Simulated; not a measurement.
# H₂O (singlet): correlated methods under varied settings at distance O1–H2 = 1.304 Å

Aim: run H₂O (singlet) at one geometry under a spread of methods and options, and see what each costs and gives.

Computed with an electronic-structure code, Gaussian basis. Level: the settings change from run to run.

28 further runs of the same task are left out: 1 for a mislabelled method, 21 that didn't finish, 6 set aside as unsound or not needed.

## 1. What is computed

The geometry derives from a PBE0/def2-TZVP stationary point (not a proven minimum). One bond is set to the value named and the two fragments are kept rigid.

3 atoms, charge 0, spin multiplicity 1.

Atoms are counted from 1 here; the program's logs count them from 0.

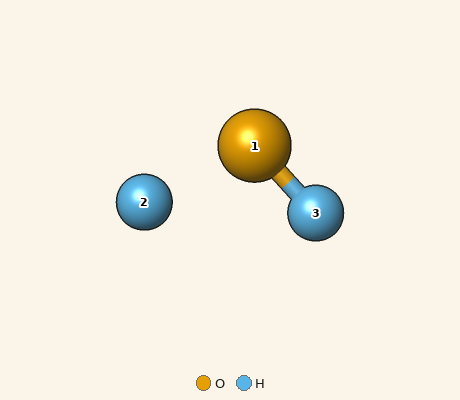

The structure; oxygen amber, hydrogen blue; atoms are numbered from 1 in the order of the file.

## 2. CCSDT(Q) on RHF/STO-3G

The input, in.yaml:

```yaml
crystal:
  periodic: [false, false, false]
  atoms:
    - {symbol: O, position_ang: [0.000000, -0.077043, 0.015296]}
    - {symbol: H, position_ang: [0.000000, 0.716243, -1.019650]}
    - {symbol: H, position_ang: [0.000000, 0.506685, 0.776846]}
basis:
  gaussian: {orbitals: STO-3G}
magnetization: {spin_polarized: false}
correlation: {method: ccsdt_q, electrons: outside_noble_gas}
scf: {lower_state_search: light}
```

On the command line:

```sh
$ dft run in.yaml --threads 1 --pin off --events-out ev --progress --plain --max-ram 2393MiB
```

The program printed:

```text
Functional definition: HF
  name "HF"
  cite "Fock, Z. Phys. 61, 126 (1930) doi:10.1007/BF01340294"
  parent pbe
  exchange = exact_x
  correlation = 0
92 factors; integrals over basis functions are off by at most 3.7e-8 eV
mean field evaluation 1: about -2036.2666 eV, gradient 2.0e1 eV
mean field evaluation 2: about -2036.2822 eV, gradient 2.1e1 eV
mean field evaluation 4: about -2037.9585 eV, gradient 4.6e-1 eV
mean field evaluation 8: about -2037.9571 eV, gradient 5.9e-5 eV
mean field evaluation 16: about -2037.9571 eV, gradient 3.9e-7 eV
mean field -2037.95711372 eV, -74.8935425522 hartree, gradient 3.9e-7 eV, S^2 0.000000; 0 other end points of the search recorded, 0 dependent functions left out; unrestricted orbitals would lower it
1 core orbitals not correlated: weight in the atoms' cores, before any rotation towards them, 1.000 or more for the frozen orbitals, at most 0.000 for the correlated occupied ones
reference -2037.95711372 eV, -74.8935425522 hartree; 4, 4 occupied and 2, 2 virtual orbitals, 92 factors
second order -1.47391872 eV of doubles, -0.00000000 eV of singles
cycle   1  -1.90810998 eV  change   -4.3e-1 eV  update   5.9e-2
cycle   2  -2.18370034 eV  change   -2.8e-1 eV  update   2.7e-2
cycle   3  -2.19300653 eV  change   -9.3e-3 eV  update   4.9e-3
cycle   4  -2.19587815 eV  change   -2.9e-3 eV  update   1.7e-3
cycle   5  -2.19385557 eV  change    2.0e-3 eV  update   3.0e-4
cycle   6  -2.19426402 eV  change   -4.1e-4 eV  update   8.4e-5
cycle   7  -2.19432641 eV  change   -6.2e-5 eV  update   2.5e-5
cycle   8  -2.19433012 eV  change   -3.7e-6 eV  update   6.8e-6
cycle   9  -2.19433002 eV  change    1.0e-7 eV  update   1.3e-6
cycle  10  -2.19432837 eV  change    1.7e-6 eV  update   3.0e-7
cycle  11  -2.19432873 eV  change   -3.6e-7 eV  update   1.0e-7
perturbative correction -0.00181512 eV, -0.0000667045 hartree
Total energy: -2040.15325757 eV, -74.9742493501 hartree
```

Run time: 0.15 s. Hardware: 1 thread of Intel Xeon Platinum 8488C, shared host.

From the report: correlation -2.1961 eV; T1 0.010; largest double amplitude 0.17.

## 3. FCI/6-31G

The input, in.yaml:

```yaml
crystal:
  periodic: [false, false, false]
  atoms:
    - {symbol: O, position_ang: [0.000000, -0.077043, 0.015296]}
    - {symbol: H, position_ang: [0.000000, 0.716243, -1.019650]}
    - {symbol: H, position_ang: [0.000000, 0.506685, 0.776846]}
basis:
  gaussian: {orbitals: 6-31G}
correlation: {method: fci, electrons: outside_noble_gas}
scf: {lower_state_search: off}
```

Same command.

The program printed:

```text
Functional definition: HF
  name "HF"
  cite "Fock, Z. Phys. 61, 126 (1930) doi:10.1007/BF01340294"
  parent pbe
  exchange = exact_x
  correlation = 0
these checks for a lower state are left out or cut short: stability, starts, cluster_reference, orbital_swaps, neighbouring_geometries, increment
221 factors; integrals over basis functions are off by at most 2.2e-8 eV
mean field evaluation 1: about -2063.8335 eV, gradient 3.0e1 eV
mean field evaluation 2: about -2063.8332 eV, gradient 3.0e1 eV
mean field evaluation 4: about -2065.9095 eV, gradient 1.8e0 eV
mean field evaluation 8: about -2065.9285 eV, gradient 9.4e-6 eV
mean field -2065.92853881 eV, -75.9214734646 hartree, gradient 7.6e-6 eV, S^2 0.000000; 0 other end points of the search recorded, 0 dependent functions left out
1 core orbitals not correlated: weight in the atoms' cores, before any rotation towards them, 1.000 or more for the frozen orbitals, at most 0.000 for the correlated occupied ones
reference -2065.92853881 eV, -75.9214734646 hartree; 4, 4 occupied and 8, 8 virtual orbitals, 221 factors
state -2070.13974982 eV, -76.0762326146 hartree
Total energy: -2070.13974982 eV, -76.0762326146 hartree
Checks for a lower state left out: stability, starts, cluster_reference, orbital_swaps, neighbouring_geometries, increment
```

It took 0.82 s on 1 thread of Intel Xeon Platinum 8488C, shared host.

From the report: 122,625 determinants, symmetry A'.

## 4. MRCISD+Q(relaxed)(2,8)/6-31G

Edit in.yaml of step 3 so:

```diff
@@ -8,3 +8,2 @@
   gaussian: {orbitals: 6-31G}
-correlation: {method: fci, electrons: outside_noble_gas}
-scf: {lower_state_search: off}
+correlation: {method: fic_mrcisd_q_relaxed, electrons: all, active_space: {window: {electrons: 2, orbitals: 8}}}
```

Same command.

The program printed:

```text
Functional definition: HF
  name "HF"
  cite "Fock, Z. Phys. 61, 126 (1930) doi:10.1007/BF01340294"
  parent pbe
  exchange = exact_x
  correlation = 0
139 factors; integrals over basis functions are off by at most 3.2e-4 eV
mean field evaluation 1: about -2063.8335 eV, gradient 3.0e1 eV
mean field evaluation 2: about -2063.8332 eV, gradient 3.0e1 eV
mean field evaluation 4: about -2065.9095 eV, gradient 1.8e0 eV
mean field evaluation 8: about -2065.9285 eV, gradient 9.4e-6 eV
mean field -2065.92852437 eV, -75.9214729339 hartree, gradient 7.6e-6 eV, S^2 0.000000; 0 other end points of the search recorded, 0 dependent functions left out
reference -2065.92852437 eV, -75.9214729339 hartree; 5, 5 occupied and 8, 8 virtual orbitals, 139 factors
state -2067.09259929 eV, -75.9642518982 hartree
contracted CI cycle   1: correlation 0.00000000 eV, 0.0000000000 hartree, residual 1.71e1 eV
contracted CI cycle   2: correlation -2.71715193 eV, -0.0998534917 hartree, residual 3.73e0 eV
contracted CI cycle   3: correlation -2.90444777 eV, -0.1067364869 hartree, residual 1.48e0 eV
contracted CI cycle   4: correlation -2.93614050 eV, -0.1079011731 hartree, residual 6.37e-1 eV
contracted CI cycle   5: correlation -2.94240233 eV, -0.1081312913 hartree, residual 2.57e-1 eV
contracted CI cycle   6: correlation -2.94345581 eV, -0.1081700059 hartree, residual 1.02e-1 eV
contracted CI cycle   7: correlation -2.94361033 eV, -0.1081756845 hartree, residual 4.40e-2 eV
contracted CI cycle   8: correlation -2.94363881 eV, -0.1081767311 hartree, residual 1.82e-2 eV
contracted CI cycle   9: correlation -2.94364398 eV, -0.1081769210 hartree, residual 7.24e-3 eV
contracted CI cycle  10: correlation -2.94364490 eV, -0.1081769547 hartree, residual 3.15e-3 eV
contracted CI cycle  11: correlation -2.94364505 eV, -0.1081769602 hartree, residual 1.18e-3 eV
state -2067.09259929 eV, -75.9642518982 hartree; corrected -2070.14037607 eV, -76.0762556290 hartree
WARN: 4 active orbitals are nearly empty or full. The corrections depend on them more than the energy does, and are more stable in an active space without them
Total energy: -2070.14037607 eV, -76.0762556290 hartree
```

Wall time 2 s (1 thread of Intel Xeon Platinum 8488C, shared host).

From the report: 50 determinants; active occupations 1.92, 0.08, 0.00, 0.00, 0.00, 0.00, 0.00, 0.00. The report marks this result as in doubt.

## 5. CASSCF(2,4)/6-31G

Edit in.yaml of step 4 so:

```diff
@@ -8,2 +8,3 @@
   gaussian: {orbitals: 6-31G}
-correlation: {method: fic_mrcisd_q_relaxed, electrons: all, active_space: {window: {electrons: 2, orbitals: 8}}}
+correlation: {active_space: {window: {electrons: 2, orbitals: 4}}}
+scf: {lower_state_search: off}
```

Same command.

The program printed:

```text
Functional definition: HF
  name "HF"
  cite "Fock, Z. Phys. 61, 126 (1930) doi:10.1007/BF01340294"
  parent pbe
  exchange = exact_x
  correlation = 0
these checks for a lower state are left out or cut short: stability, starts, cluster_reference, orbital_swaps, neighbouring_geometries, increment
139 factors; integrals over basis functions are off by at most 3.2e-4 eV
mean field evaluation 1: about -2063.8335 eV, gradient 3.0e1 eV
mean field evaluation 2: about -2063.8332 eV, gradient 3.0e1 eV
mean field evaluation 4: about -2065.9095 eV, gradient 1.8e0 eV
mean field evaluation 8: about -2065.9285 eV, gradient 9.4e-6 eV
mean field -2065.92852437 eV, -75.9214729339 hartree, gradient 7.6e-6 eV, S^2 0.000000; 0 other end points of the search recorded, 0 dependent functions left out
reference -2065.92852437 eV, -75.9214729339 hartree; 5, 5 occupied and 8, 8 virtual orbitals, 139 factors
state -2067.08572256 eV, -75.9639991832 hartree
Total energy: -2067.08572256 eV, -75.9639991832 hartree
Checks for a lower state left out: stability, starts, cluster_reference, orbital_swaps, neighbouring_geometries, increment
```

Run time: 0.12 s. Hardware: 1 thread of Intel Xeon Platinum 8488C, shared host.

From the report: 16 determinants; active occupations 1.92, 0.08, 0.00, 0.00.

## 6. CCSDT(Q) on UHF/def2-SVP

Edit in.yaml of step 5 so:

```diff
@@ -7,4 +7,5 @@
 basis:
-  gaussian: {orbitals: 6-31G}
-correlation: {active_space: {window: {electrons: 2, orbitals: 4}}}
-scf: {lower_state_search: off}
+  gaussian: {orbitals: def2-SVP}
+magnetization: {spin_polarized: true, initial_magnetization: 0}
+hamiltonian: {pseudopotentials: {relativity: scalar}}
+correlation: {method: ccsdt_q, electrons: outside_noble_gas}
```

Launched as before.

The program printed:

```text
Functional definition: HF
  name "HF"
  cite "Fock, Z. Phys. 61, 126 (1930) doi:10.1007/BF01340294"
  parent pbe
  exchange = exact_x
  correlation = 0
387 factors; integrals over basis functions are off by at most 1.3e-7 eV
mean field evaluation 1: about -2064.1889 eV, gradient 2.2e1 eV
mean field evaluation 2: about -2064.1891 eV, gradient 2.2e1 eV
mean field evaluation 4: about -2066.3638 eV, gradient 1.4e0 eV
mean field evaluation 8: about -2066.3858 eV, gradient 7.8e-5 eV
mean field evaluation 16: about -2066.3854 eV, gradient 8.8e-2 eV
mean field evaluation 32: about -2062.7748 eV, gradient 3.8e-1 eV
mean field -2066.38580551 eV, -75.9382777060 hartree, gradient 2.4e-6 eV, S^2 0.000000; 2 other end points of the search recorded, 0 dependent functions left out
1 core orbitals not correlated: weight in the atoms' cores, before any rotation towards them, 1.000 or more for the frozen orbitals, at most 0.000 for the correlated occupied ones
reference -2066.38580551 eV, -75.9382777060 hartree; 4, 4 occupied and 19, 19 virtual orbitals, 387 factors
second order -5.80084133 eV of doubles, -0.00000000 eV of singles
cycle   1  -5.89230737 eV  change   -9.1e-2 eV  update   5.4e-2
cycle   2  -6.13520046 eV  change   -2.4e-1 eV  update   2.4e-2
cycle   3  -6.22883460 eV  change   -9.4e-2 eV  update   1.2e-2
cycle   4  -6.22347419 eV  change    5.4e-3 eV  update   3.2e-3
cycle   5  -6.22137661 eV  change    2.1e-3 eV  update   1.8e-3
cycle   6  -6.22222755 eV  change   -8.5e-4 eV  update   5.9e-4
cycle   7  -6.22236181 eV  change   -1.3e-4 eV  update   2.2e-4
cycle   8  -6.22230802 eV  change    5.4e-5 eV  update   7.8e-5
cycle   9  -6.22228134 eV  change    2.7e-5 eV  update   2.4e-5
cycle  10  -6.22227612 eV  change    5.2e-6 eV  update   7.4e-6
cycle  11  -6.22228444 eV  change   -8.3e-6 eV  update   2.6e-6
cycle  12  -6.22228304 eV  change    1.4e-6 eV  update   8.3e-7
cycle  13  -6.22228383 eV  change   -7.9e-7 eV  update   3.3e-7
perturbative correction -0.02036600 eV, -0.0007484368 hartree
Total energy: -2072.62845535 eV, -76.1676908561 hartree
Relativity: scalar
```

Wall time 3.7 s (1 thread of Intel Xeon Platinum 8488C, shared host).

From the report: ⟨S²⟩ of the determinant 0.000 (pure singlet: 0.00); correlation -6.2426 eV; T1 0.011; largest double amplitude 0.09.

## 7. CCSDT(Q)/B/6-31G*

The input, in.yaml:

```yaml
crystal:
  periodic: [false, false, false]
  atoms:
    - {symbol: O, position_ang: [0.000000, -0.077043, 0.015296]}
    - {symbol: H, position_ang: [0.000000, 0.716243, -1.019650]}
    - {symbol: H, position_ang: [0.000000, 0.506685, 0.776846]}
basis:
  gaussian: {orbitals: "6-31G*"}
magnetization: {spin_polarized: true, initial_magnetization: 0}
hamiltonian: {xc: {name: PBE0}, pseudopotentials: {relativity: none}}
correlation: {method: ccsdt_q_b, electrons: all}
accuracy: high
```

The command is unchanged.

The program printed:

```text
Functional definition: PBE0
  name "PBE0"
  cite "Adamo & Barone, J. Chem. Phys. 110, 6158 (1999) doi:10.1063/1.478522"
  cite "Perdew, Burke & Ernzerhof, Phys. Rev. Lett. 77, 3865 (1996) doi:10.1103/PhysRevLett.77.3865"
  parent pbe
  parameter a = 0.25
  parameter kappa = 0.804
  parameter beta = 0.06672455060314922
  exchange = (1 - a)*pbe_x(kappa = kappa, mu = beta*pi^2/3) + a*exact_x
  correlation = pbe_c(beta = beta)
309 factors; integrals over basis functions are off by at most 4.7e-9 eV
mean field evaluation 1: about -2071.5381 eV, gradient 3.2e1 eV
mean field evaluation 2: about -2071.5365 eV, gradient 3.2e1 eV
mean field evaluation 4: about -2075.4028 eV, gradient 1.3e0 eV
mean field evaluation 8: about -2075.4128 eV, gradient 7.4e-3 eV
mean field evaluation 16: about -2075.4128 eV, gradient 1.7e-7 eV
mean field -2075.41281019 eV, -76.2700140093 hartree, gradient 4.2e-9 eV, S^2 0.000000; 0 other end points of the search recorded, 0 dependent functions left out
reference -2066.39786551 eV, -75.9387209027 hartree; 5, 5 occupied and 14, 14 virtual orbitals, 309 factors
second order -5.63040193 eV of doubles, -0.08427492 eV of singles
cycle   1  -5.70414200 eV  change    8.7e-3 eV  update   5.1e-2
cycle   2  -5.91723333 eV  change   -2.1e-1 eV  update   2.3e-2
cycle   3  -5.99663705 eV  change   -7.9e-2 eV  update   1.1e-2
cycle   4  -5.99729873 eV  change   -6.6e-4 eV  update   2.9e-3
cycle   5  -5.99566793 eV  change    1.6e-3 eV  update   1.4e-3
cycle   6  -5.99598041 eV  change   -3.1e-4 eV  update   4.6e-4
cycle   7  -5.99614865 eV  change   -1.7e-4 eV  update   1.7e-4
cycle   8  -5.99612875 eV  change    2.0e-5 eV  update   6.1e-5
cycle   9  -5.99611335 eV  change    1.5e-5 eV  update   2.0e-5
cycle  10  -5.99610378 eV  change    9.6e-6 eV  update   5.4e-6
cycle  11  -5.99610957 eV  change   -5.8e-6 eV  update   1.7e-6
cycle  12  -5.99610849 eV  change    1.1e-6 eV  update   5.0e-7
cycle  13  -5.99610902 eV  change   -5.3e-7 eV  update   2.1e-7
cycle  14  -5.99610881 eV  change    2.1e-7 eV  update   6.8e-8
cycle  15  -5.99610879 eV  change    1.6e-8 eV  update   2.4e-8
cycle  16  -5.99610882 eV  change   -2.5e-8 eV  update   1.5e-8
cycle  17  -5.99610880 eV  change    2.3e-8 eV  update   1.6e-8
cycle  18  -5.99610879 eV  change    2.5e-9 eV  update   5.8e-9
cycle  19  -5.99610879 eV  change    1.5e-9 eV  update   2.4e-9
cycle  20  -5.99610879 eV  change   -1.0e-9 eV  update  9.1e-10
cycle  21  -5.99610879 eV  change   -1.1e-9 eV  update  4.3e-10
cycle  22  -5.99610879 eV  change  -3.5e-10 eV  update  1.9e-10
perturbative correction -0.02234952 eV, -0.0008213299 hartree
Total energy: -2072.41632383 eV, -76.1598951664 hartree
```

Run time: 5.5 s. Hardware: 1 thread of Intel Xeon Platinum 8488C, shared host.

From the report: ⟨S²⟩ of the determinant 0.000 (pure singlet: 0.00); correlation -6.0185 eV; T1 0.004; largest double amplitude 0.11. The orbitals are Kohn-Sham ones, so correlation energy and T1 don't compare with those on Hartree-Fock orbitals.

## 8. CCSDT(Q)/B/aug-cc-pVDZ

The input, in.yaml:

```yaml
crystal:
  periodic: [false, false, false]
  atoms:
    - {symbol: O, position_ang: [0.000000, -0.077043, 0.015296]}
    - {symbol: H, position_ang: [0.000000, 0.716243, -1.019650]}
    - {symbol: H, position_ang: [0.000000, 0.506685, 0.776846]}
basis:
  gaussian: {orbitals: aug-cc-pVDZ}
magnetization: {spin_polarized: false}
hamiltonian: {xc: {name: B3LYP}}
correlation: {method: ccsdt_q_b, electrons: all}
scf: {lower_state_search: full}
```

Same command.

The program printed:

```text
Functional definition: B3LYP
  name "B3LYP"
  cite "Stephens, Devlin, Chabalowski & Frisch, J. Phys. Chem. 98, 11623 (1994) doi:10.1021/j100096a001"
  cite "Becke, Phys. Rev. A 38, 3098 (1988) doi:10.1103/PhysRevA.38.3098"
  cite "Lee, Yang & Parr, Phys. Rev. B 37, 785 (1988) doi:10.1103/PhysRevB.37.785"
  cite "Vosko, Wilk & Nusair, Can. J. Phys. 58, 1200 (1980) doi:10.1139/p80-159"
  parameter a0 = 0.2
  parameter ax = 0.72
  parameter ac = 0.81
  exchange = (1 - a0 - ax)*slater_x + ax*b88_x + a0*exact_x
  correlation = (1 - ac)*vwn_rpa_c + ac*lyp_c
660 factors; integrals over basis functions are off by at most 1.9e-7 eV
mean field evaluation 1: about -2073.2795 eV, gradient 5.3e1 eV
mean field evaluation 2: about -2073.2789 eV, gradient 5.3e1 eV
mean field evaluation 4: about -2078.6121 eV, gradient 4.3e0 eV
mean field evaluation 8: about -2078.6673 eV, gradient 3.3e-2 eV
mean field evaluation 16: about -2048.0595 eV, gradient 2.8e1 eV
mean field -2078.66730392 eV, -76.3896144479 hartree, gradient 7.1e-6 eV, S^2 0.000000; 0 other end points of the search recorded, 0 dependent functions left out
reference -2067.06709954 eV, -75.9633147997 hartree; 5, 5 occupied and 36, 36 virtual orbitals, 660 factors
second order -6.70070572 eV of doubles, -0.16949078 eV of singles
cycle   1  -6.58316520 eV  change    2.8e-1 eV  update   8.0e-2
cycle   2  -6.86671057 eV  change   -2.8e-1 eV  update   4.7e-2
cycle   3  -7.05333355 eV  change   -1.9e-1 eV  update   1.4e-2
cycle   4  -7.05362467 eV  change   -2.9e-4 eV  update   4.8e-3
cycle   5  -7.04803880 eV  change    5.6e-3 eV  update   2.0e-3
cycle   6  -7.04793697 eV  change    1.0e-4 eV  update   8.9e-4
cycle   7  -7.04915230 eV  change   -1.2e-3 eV  update   3.5e-4
cycle   8  -7.04940682 eV  change   -2.5e-4 eV  update   1.6e-4
cycle   9  -7.04927890 eV  change    1.3e-4 eV  update   6.9e-5
cycle  10  -7.04934552 eV  change   -6.7e-5 eV  update   2.9e-5
cycle  11  -7.04929661 eV  change    4.9e-5 eV  update   1.5e-5
cycle  12  -7.04928235 eV  change    1.4e-5 eV  update   3.9e-6
cycle  13  -7.04928171 eV  change    6.4e-7 eV  update   1.7e-6
cycle  14  -7.04928109 eV  change    6.1e-7 eV  update   5.7e-7
perturbative correction -0.02455129 eV, -0.0009022431 hartree
Total energy: -2074.14093192 eV, -76.2232733449 hartree
```

It took 9.5 s on 1 thread of Intel Xeon Platinum 8488C, shared host.

From the report: correlation -7.0738 eV; T1 0.007; largest double amplitude 0.06. The orbitals are Kohn-Sham ones, so correlation energy and T1 don't compare with those on Hartree-Fock orbitals.

## 9. The runs in one table

Where basis and cores are those of an earlier FCI/6-31G run (-2070.1397 eV), and the state is the same kind, the miss against it is given. † marks a result that the program doubts.

```
                                     level         correlated  functions  energy (eV)  from FCI (meV)    time
                    CCSDT(Q) on RHF/STO-3G  outside noble gas          7   -2040.1533                  0.15 s
                                 FCI/6-31G  outside noble gas         13   -2070.1397             0.0  0.82 s
            MRCISD+Q(relaxed)(2,8)/6-31G †                all         13   -2070.1404                     2 s
                         CASSCF(2,4)/6-31G                            13   -2067.0857          3054.0  0.12 s
 CCSDT(Q) on UHF/def2-SVP (relativity set)  outside noble gas         24   -2072.6285                   3.7 s
      CCSDT(Q)/B/6-31G* (on PBE0 orbitals)                all         19   -2072.4163                   5.5 s
CCSDT(Q)/B/aug-cc-pVDZ (on B3LYP orbitals)                all         41   -2074.1409                   9.5 s
```

## 10. Summary of results

```
quantity                                              value
    runs                                                  7
quickest                          CASSCF(2,4)/6-31G, 0.12 s
 slowest  CCSDT(Q)/B/aug-cc-pVDZ (on B3LYP orbitals), 9.5 s
```

In words: Total energies in different bases, with other cores or another treatment of relativity can't be set against each other. CCSDT(Q)/B/aug-cc-pVDZ (on B3LYP orbitals) took 79 times as long as CASSCF(2,4)/6-31G; the jobs differ in more than the method. Hartree-Fock, CASSCF and CASCI lack dynamic correlation by design.
